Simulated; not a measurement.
C2H5BrClGa: molecular dynamics (part 1 of 3)

C2H5BrClGa, computed with RKS PBE-d3bj/6-31G*.

The geometry comes from this level: PBE0-D4/def2-TZVP. Figures and captions count atoms from 1; the log counts them from 0 in places.

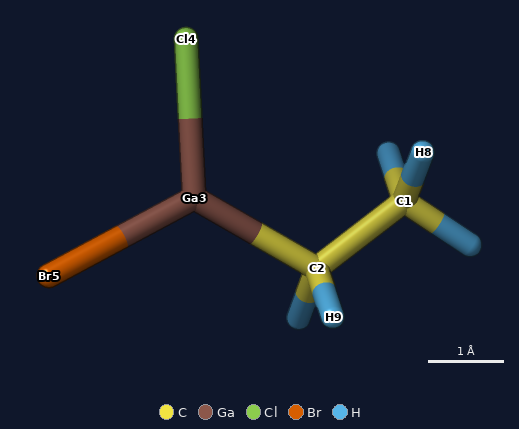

**Figure 1.** The structure as given in the input (stick view, seen at a tilt; atoms are numbered from 1 in the order of the input). Sticks mark near contacts. Bond lengths as drawn: Br–Ga 2.29 Å, Cl–Ga 2.14 Å, C–C 1.52 Å, C–Ga 1.96 Å and C–H 1.09 Å.

### Input
```yaml
crystal:
  periodic: [false, false, false]
  atoms:
    - {symbol: C, position_ang: [0.233894, -1.176390, 0.690561]}
    - {symbol: C, position_ang: [0.538811, 0.279323, 0.368757]}
    - {symbol: Ga, position_ang: [-0.623927, 1.068273, -0.995231]}
    - {symbol: Cl, position_ang: [-2.180651, -0.055162, -1.947928]}
    - {symbol: Br, position_ang: [-0.449280, 3.232976, -1.707985]}
    - {symbol: H, position_ang: [-0.783728, -1.304586, 1.064943]}
    - {symbol: H, position_ang: [0.917222, -1.556535, 1.455006]}
    - {symbol: H, position_ang: [0.334092, -1.815968, -0.188667]}
    - {symbol: H, position_ang: [1.563836, 0.409578, 0.007879]}
    - {symbol: H, position_ang: [0.449733, 0.918491, 1.252664]}
basis:
  gaussian: {orbitals: "6-31G*"}
hamiltonian: {xc: {name: PBE}, dispersion: d3bj}
md: {timestep: 2 fs, n_steps: 50, ensemble: nve, temperature: 700, initial_velocities: maxwell_boltzmann, seed: 857}
```

Run as:
```bash
dft run in.yaml --threads 4 --pin off --events-out ev --progress --plain --max-ram 10444MiB
```

### The program's output
```
Functional definition: PBE
  name "PBE"
  cite "Perdew, Burke & Ernzerhof, Phys. Rev. Lett. 77, 3865 (1996) doi:10.1103/PhysRevLett.77.3865"
  parent pbe
  parameter kappa = 0.804
  parameter beta = 0.06672455060314922
  exchange = pbe_x(kappa = kappa, mu = beta*pi^2/3)
  correlation = pbe_c(beta = beta)
1527 factors; their error is unknown
mean field evaluation 1: about -137053.8605 eV, gradient 6.5e1 eV
mean field evaluation 2: about -137031.6844 eV, gradient 1.1e2 eV
mean field evaluation 4: about -137063.1601 eV, gradient 8.6e0 eV
mean field evaluation 8: about -137063.3360 eV, gradient 1.4e-1 eV
mean field evaluation 16: about -137063.2801 eV, gradient 3.4e-4 eV
mean field -137063.28010355 eV, -5036.9826389775 hartree, gradient 5.5e-5 eV, S^2 0.000000; 0 other end points of the search recorded, 0 dependent functions left out
the calculation of the forces begins
reference -137063.28014537 eV, -5036.9826405141 hartree; 50, 50 occupied and 79, 79 virtual orbitals, 1527 factors
md step     0: t =     0.00 fs  T =   700.0 K  F+E_penalty+E_count = -137063.52229349 eV  E_kin = 0.723856 eV  conserved = -137062.79843750 eV  (29 SCF iters)
these checks for a lower state are left out or cut short: starts, cluster_reference, orbital_swaps, neighbouring_geometries, increment
1527 factors; their error is unknown
mean field -137063.10759947 eV, -5036.9762995696 hartree, gradient 7.6e-6 eV, S^2 0.000000; 0 other end points of the search recorded, 0 dependent functions left out
the calculation of the forces begins
reference -137063.10764148 eV, -5036.9763011131 hartree; 50, 50 occupied and 79, 79 virtual orbitals, 1527 factors
md step     1: t =     2.00 fs  T =   575.1 K  F+E_penalty+E_count = -137063.35137994 eV  E_kin = 0.594724 eV  conserved = -137062.75665625 eV  (31 SCF iters, 3 dispersion substeps)
[... from here on the SCF iterations and repeated set-up lines of each step are left out, up to the last step ...]
md step     2: t =     4.00 fs  T =   465.3 K  F+E_penalty+E_count = -137063.26140607 eV  E_kin = 0.481125 eV  conserved = -137062.78028080 eV  (32 SCF iters, 3 dispersion substeps)
md step     3: t =     6.00 fs  T =   339.8 K  F+E_penalty+E_count = -137063.10606250 eV  E_kin = 0.351361 eV  conserved = -137062.75470135 eV  (32 SCF iters, 3 dispersion substeps)
md step     4: t =     8.00 fs  T =   390.2 K  F+E_penalty+E_count = -137063.16292864 eV  E_kin = 0.403515 eV  conserved = -137062.75941356 eV  (32 SCF iters, 3 dispersion substeps)
md step     5: t =    10.00 fs  T =   554.7 K  F+E_penalty+E_count = -137063.36342230 eV  E_kin = 0.573651 eV  conserved = -137062.78977090 eV  (31 SCF iters, 3 dispersion substeps)
md step     6: t =    12.00 fs  T =   559.7 K  F+E_penalty+E_count = -137063.34363104 eV  E_kin = 0.578793 eV  conserved = -137062.76483842 eV  (31 SCF iters, 3 dispersion substeps)
md step     7: t =    14.00 fs  T =   503.4 K  F+E_penalty+E_count = -137063.30709133 eV  E_kin = 0.520588 eV  conserved = -137062.78650347 eV  (31 SCF iters, 3 dispersion substeps)
md step     8: t =    16.00 fs  T =   342.4 K  F+E_penalty+E_count = -137063.11507872 eV  E_kin = 0.354087 eV  conserved = -137062.76099171 eV  (31 SCF iters, 3 dispersion substeps)
md step     9: t =    18.00 fs  T =   288.3 K  F+E_penalty+E_count = -137063.05223690 eV  E_kin = 0.298164 eV  conserved = -137062.75407327 eV  (31 SCF iters, 3 dispersion substeps)
md step    10: t =    20.00 fs  T =   427.4 K  F+E_penalty+E_count = -137063.22148106 eV  E_kin = 0.441953 eV  conserved = -137062.77952848 eV  (31 SCF iters, 3 dispersion substeps)
md step    11: t =    22.00 fs  T =   502.1 K  F+E_penalty+E_count = -137063.29242583 eV  E_kin = 0.519226 eV  conserved = -137062.77320017 eV  (31 SCF iters, 3 dispersion substeps)
md step    12: t =    24.00 fs  T =   512.6 K  F+E_penalty+E_count = -137063.31404775 eV  E_kin = 0.530100 eV  conserved = -137062.78394818 eV  (32 SCF iters, 3 dispersion substeps)
md step    13: t =    26.00 fs  T =   403.6 K  F+E_penalty+E_count = -137063.19048815 eV  E_kin = 0.417336 eV  conserved = -137062.77315190 eV  (31 SCF iters, 3 dispersion substeps)
md step    14: t =    28.00 fs  T =   274.8 K  F+E_penalty+E_count = -137063.03765046 eV  E_kin = 0.284161 eV  conserved = -137062.75348969 eV  (31 SCF iters, 3 dispersion substeps)
md step    15: t =    30.00 fs  T =   336.3 K  F+E_penalty+E_count = -137063.12195181 eV  E_kin = 0.347812 eV  conserved = -137062.77414026 eV  (31 SCF iters, 3 dispersion substeps)
md step    16: t =    32.00 fs  T =   393.1 K  F+E_penalty+E_count = -137063.17903760 eV  E_kin = 0.406542 eV  conserved = -137062.77249515 eV  (31 SCF iters, 3 dispersion substeps)
md step    17: t =    34.00 fs  T =   452.2 K  F+E_penalty+E_count = -137063.24439547 eV  E_kin = 0.467589 eV  conserved = -137062.77680638 eV  (32 SCF iters, 3 dispersion substeps)
md step    18: t =    36.00 fs  T =   435.2 K  F+E_penalty+E_count = -137063.23415982 eV  E_kin = 0.449995 eV  conserved = -137062.78416466 eV  (29 SCF iters, 3 dispersion substeps)
md step    19: t =    38.00 fs  T =   285.4 K  F+E_penalty+E_count = -137063.04968434 eV  E_kin = 0.295105 eV  conserved = -137062.75457960 eV  (31 SCF iters, 3 dispersion substeps)
md step    20: t =    40.00 fs  T =   298.8 K  F+E_penalty+E_count = -137063.07746854 eV  E_kin = 0.309020 eV  conserved = -137062.76844845 eV  (31 SCF iters, 3 dispersion substeps)
md step    21: t =    42.00 fs  T =   353.3 K  F+E_penalty+E_count = -137063.14374185 eV  E_kin = 0.365289 eV  conserved = -137062.77845293 eV  (31 SCF iters, 3 dispersion substeps)
md step    22: t =    44.00 fs  T =   397.6 K  F+E_penalty+E_count = -137063.16939458 eV  E_kin = 0.411183 eV  conserved = -137062.75821138 eV  (30 SCF iters, 3 dispersion substeps)
md step    23: t =    46.00 fs  T =   466.3 K  F+E_penalty+E_count = -137063.27785073 eV  E_kin = 0.482240 eV  conserved = -137062.79561117 eV  (31 SCF iters, 3 dispersion substeps)
md step    24: t =    48.00 fs  T =   333.2 K  F+E_penalty+E_count = -137063.10343833 eV  E_kin = 0.344577 eV  conserved = -137062.75886104 eV  (31 SCF iters, 3 dispersion substeps)
md step    25: t =    50.00 fs  T =   309.4 K  F+E_penalty+E_count = -137063.07925373 eV  E_kin = 0.319965 eV  conserved = -137062.75928865 eV  (31 SCF iters, 3 dispersion substeps)
md step    26: t =    52.00 fs  T =   410.1 K  F+E_penalty+E_count = -137063.21157714 eV  E_kin = 0.424121 eV  conserved = -137062.78745620 eV  (30 SCF iters, 3 dispersion substeps)
md step    27: t =    54.00 fs  T =   410.3 K  F+E_penalty+E_count = -137063.17369299 eV  E_kin = 0.424299 eV  conserved = -137062.74939414 eV  (31 SCF iters, 3 dispersion substeps)
md step    28: t =    56.00 fs  T =   528.1 K  F+E_penalty+E_count = -137063.34827525 eV  E_kin = 0.546089 eV  conserved = -137062.80218630 eV  (31 SCF iters, 3 dispersion substeps)
md step    29: t =    58.00 fs  T =   478.5 K  F+E_penalty+E_count = -137063.27005040 eV  E_kin = 0.494806 eV  conserved = -137062.77524423 eV  (30 SCF iters, 3 dispersion substeps)
md step    30: t =    60.00 fs  T =   376.0 K  F+E_penalty+E_count = -137063.15009255 eV  E_kin = 0.388770 eV  conserved = -137062.76132248 eV  (31 SCF iters, 3 dispersion substeps)
md step    31: t =    62.00 fs  T =   403.1 K  F+E_penalty+E_count = -137063.20304509 eV  E_kin = 0.416844 eV  conserved = -137062.78620107 eV  (31 SCF iters, 3 dispersion substeps)
md step    32: t =    64.00 fs  T =   343.4 K  F+E_penalty+E_count = -137063.12221639 eV  E_kin = 0.355052 eV  conserved = -137062.76716440 eV  (31 SCF iters, 3 dispersion substeps)
md step    33: t =    66.00 fs  T =   394.3 K  F+E_penalty+E_count = -137063.18374128 eV  E_kin = 0.407691 eV  conserved = -137062.77605012 eV  (31 SCF iters, 3 dispersion substeps)
md step    34: t =    68.00 fs  T =   450.0 K  F+E_penalty+E_count = -137063.25570306 eV  E_kin = 0.465356 eV  conserved = -137062.79034703 eV  (30 SCF iters, 3 dispersion substeps)
md step    35: t =    70.00 fs  T =   330.7 K  F+E_penalty+E_count = -137063.10278542 eV  E_kin = 0.341968 eV  conserved = -137062.76081693 eV  (31 SCF iters, 3 dispersion substeps)
md step    36: t =    72.00 fs  T =   324.7 K  F+E_penalty+E_count = -137063.11193782 eV  E_kin = 0.335720 eV  conserved = -137062.77621776 eV  (31 SCF iters, 3 dispersion substeps)
md step    37: t =    74.00 fs  T =   278.1 K  F+E_penalty+E_count = -137063.07730049 eV  E_kin = 0.287611 eV  conserved = -137062.78968987 eV  (29 SCF iters, 3 dispersion substeps)
md step    38: t =    76.00 fs  T =   179.5 K  F+E_penalty+E_count = -137062.92503525 eV  E_kin = 0.185585 eV  conserved = -137062.73945030 eV  (31 SCF iters, 3 dispersion substeps)
md step    39: t =    78.00 fs  T =   277.5 K  F+E_penalty+E_count = -137063.08208404 eV  E_kin = 0.286994 eV  conserved = -137062.79508963 eV  (31 SCF iters, 3 dispersion substeps)
md step    40: t =    80.00 fs  T =   231.6 K  F+E_penalty+E_count = -137063.00073710 eV  E_kin = 0.239472 eV  conserved = -137062.76126507 eV  (32 SCF iters, 3 dispersion substeps)
md step    41: t =    82.00 fs  T =   265.1 K  F+E_penalty+E_count = -137063.04042551 eV  E_kin = 0.274086 eV  conserved = -137062.76633914 eV  (31 SCF iters, 3 dispersion substeps)
md step    42: t =    84.00 fs  T =   336.3 K  F+E_penalty+E_count = -137063.14128765 eV  E_kin = 0.347714 eV  conserved = -137062.79357348 eV  (32 SCF iters, 3 dispersion substeps)
md step    43: t =    86.00 fs  T =   226.9 K  F+E_penalty+E_count = -137062.98673156 eV  E_kin = 0.234635 eV  conserved = -137062.75209621 eV  (32 SCF iters, 3 dispersion substeps)
md step    44: t =    88.00 fs  T =   237.9 K  F+E_penalty+E_count = -137063.03300189 eV  E_kin = 0.245982 eV  conserved = -137062.78701996 eV  (31 SCF iters, 3 dispersion substeps)
md step    45: t =    90.00 fs  T =   227.7 K  F+E_penalty+E_count = -137063.00643547 eV  E_kin = 0.235455 eV  conserved = -137062.77098071 eV  (31 SCF iters, 3 dispersion substeps)
md step    46: t =    92.00 fs  T =   238.9 K  F+E_penalty+E_count = -137063.00770466 eV  E_kin = 0.247070 eV  conserved = -137062.76063502 eV  (31 SCF iters, 3 dispersion substeps)
md step    47: t =    94.00 fs  T =   379.3 K  F+E_penalty+E_count = -137063.17977755 eV  E_kin = 0.392244 eV  conserved = -137062.78753397 eV  (32 SCF iters, 3 dispersion substeps)
md step    48: t =    96.00 fs  T =   369.4 K  F+E_penalty+E_count = -137063.16166116 eV  E_kin = 0.381945 eV  conserved = -137062.77971583 eV  (31 SCF iters, 3 dispersion substeps)
md step    49: t =    98.00 fs  T =   321.5 K  F+E_penalty+E_count = -137063.10551932 eV  E_kin = 0.332420 eV  conserved = -137062.77309904 eV  (32 SCF iters, 3 dispersion substeps)
these checks for a lower state are left out or cut short: starts, cluster_reference, orbital_swaps, neighbouring_geometries, increment
1527 factors; their error is unknown
mean field -137062.85107527 eV, -5036.9668724789 hartree, gradient 8.6e-6 eV, S^2 0.000000; 0 other end points of the search recorded, 0 dependent functions left out
the calculation of the forces begins
reference -137062.85111710 eV, -5036.9668740163 hartree; 50, 50 occupied and 79, 79 virtual orbitals, 1527 factors
1527 factors; their error is unknown
mean field evaluation 416: about -137062.5303 eV, gradient 1.2e1 eV
mean field -137062.85107527 eV, -5036.9668724789 hartree, gradient 2.7e-5 eV, S^2 0.000000; 1 other end points of the search recorded, 0 dependent functions left out
the calculation of the forces begins
reference -137062.85111710 eV, -5036.9668740163 hartree; 50, 50 occupied and 79, 79 virtual orbitals, 1527 factors
md step    50: t =   100.00 fs  T =   292.6 K  F+E_penalty+E_count = -137063.08195824 eV  E_kin = 0.302616 eV  conserved = -137062.77934196 eV  (29 SCF iters, 3 dispersion substeps)
```

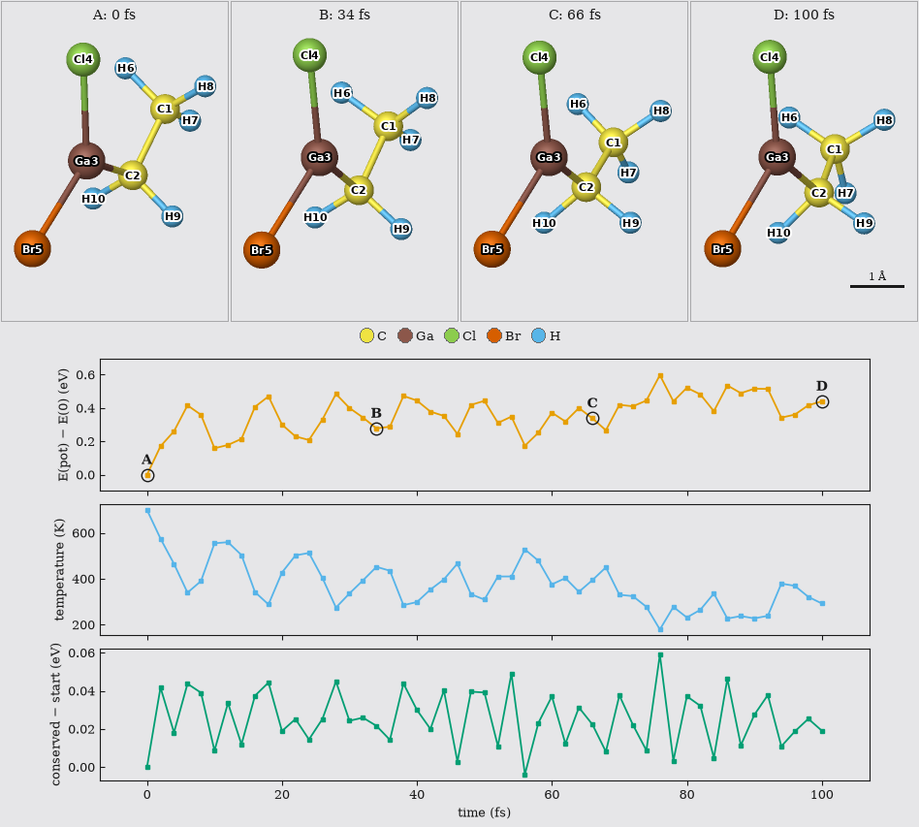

**Figure 2.** Frames of the molecular dynamics (ball-and-stick, seen at an oblique angle) above the curves, on which the letters mark them. The trajectory kept here has 51 frames over 100 fs. The temperature starts at 700 K, ranges from 179 to 700 K and averages 332 K over the second half. The potential energy ends 0.440 eV above its first value. The conserved quantity stays within 0.063 eV. After an unweighted best fit of the last frame on the first, the root-mean-square displacement is 0.42 Å, and Cl4 has moved furthest (0.73 Å).

```
Total energy: -137063.08200008 eV, -5036.9753588090 hartree
Atom 0 at     0.614433    -0.819237     1.260090 Å, force     1.640362     0.991152    -2.047468 eV/Å
Atom 1 at     0.706055     0.369000     0.246576 Å, force    -0.553248     1.022123     0.146835 eV/Å
Atom 2 at    -0.704451     0.965925    -1.133214 Å, force     0.640635    -0.585582     1.106304 eV/Å
Atom 3 at    -2.362686     0.042666    -2.146270 Å, force    -0.138115    -0.181780    -0.093520 eV/Å
Atom 4 at    -0.404170     3.187112    -1.581576 Å, force    -0.002763     0.555179    -0.255736 eV/Å
Atom 5 at    -0.330659    -0.775138     1.793859 Å, force    -0.236055    -0.404868     0.278313 eV/Å
Atom 6 at     1.503306    -0.589373     1.921072 Å, force    -0.805707    -0.835427    -0.114358 eV/Å
Atom 7 at     0.790773    -1.715033     0.609719 Å, force    -0.342445    -0.046450     1.124934 eV/Å
Atom 8 at     1.597460     0.374777    -0.426705 Å, force    -0.100887    -0.313184     0.468720 eV/Å
Atom 9 at     0.788929     1.305985     0.862705 Å, force    -0.101777    -0.201163    -0.614024 eV/Å
Dipole moment:     0.409594    -0.304500     0.426447 e Å
```

### Trajectory as extended XYZ (Å, eV, eV/Å), 44 of the 51 frames kept, from step=0 to step=50
```
10
Properties=species:S:1:pos:R:3:forces:R:3 step=0 time_fs=0.0 energy=-137063.52229 temperature=700.0
C     0.2339   -1.1764    0.6906   -0.0470   0.0436  -0.0593
C     0.5388    0.2793    0.3688   -0.0328  -0.0467  -0.0102
Ga   -0.6239    1.0683   -0.9952    0.1765  -0.0397   0.1739
Cl   -2.1807   -0.0552   -1.9479   -0.3236  -0.2398  -0.1950
Br   -0.4493    3.2330   -1.7080    0.0291   0.3762  -0.1247
H    -0.7837   -1.3046    1.0649   -0.3376  -0.0460   0.1336
H     0.9172   -1.5565    1.4550    0.2394  -0.1183   0.2619
H     0.3341   -1.8160   -0.1887    0.0408  -0.2189  -0.2905
H     1.5638    0.4096    0.0079    0.3183   0.0578  -0.1585
H     0.4497    0.9185    1.2527   -0.0631   0.2318   0.2687
10
Properties=species:S:1:pos:R:3:forces:R:3 step=1 time_fs=2.0 energy=-137063.35138 temperature=575.1
C     0.2539   -1.1768    0.6984   -2.4745   2.1039  -0.9196
C     0.5335    0.2994    0.3659    0.2863  -0.4702  -0.3146
Ga   -0.6209    1.0591   -0.9936   -0.0775   0.1541  -0.1032
Cl   -2.1920   -0.0540   -1.9570   -0.2024  -0.1795  -0.1215
Br   -0.4479    3.2340   -1.7052    0.0165   0.2715  -0.0991
H    -0.7995   -1.2482    1.0398    0.2279  -0.1742   0.2803
H     0.9007   -1.4473    1.4663    1.4553  -1.2337   1.4858
H     0.2627   -1.7557   -0.2037    0.5794  -0.8990  -0.6026
H     1.5559    0.4156   -0.0119    0.3064   0.1248  -0.1711
H     0.4662    0.9602    1.2248   -0.1174   0.3022   0.5655
```

Run time: the run behind this (10 atoms in its input) needed 94 s on 4 threads of Arm Neoverse V1. The host was shared, and the program was a development build.
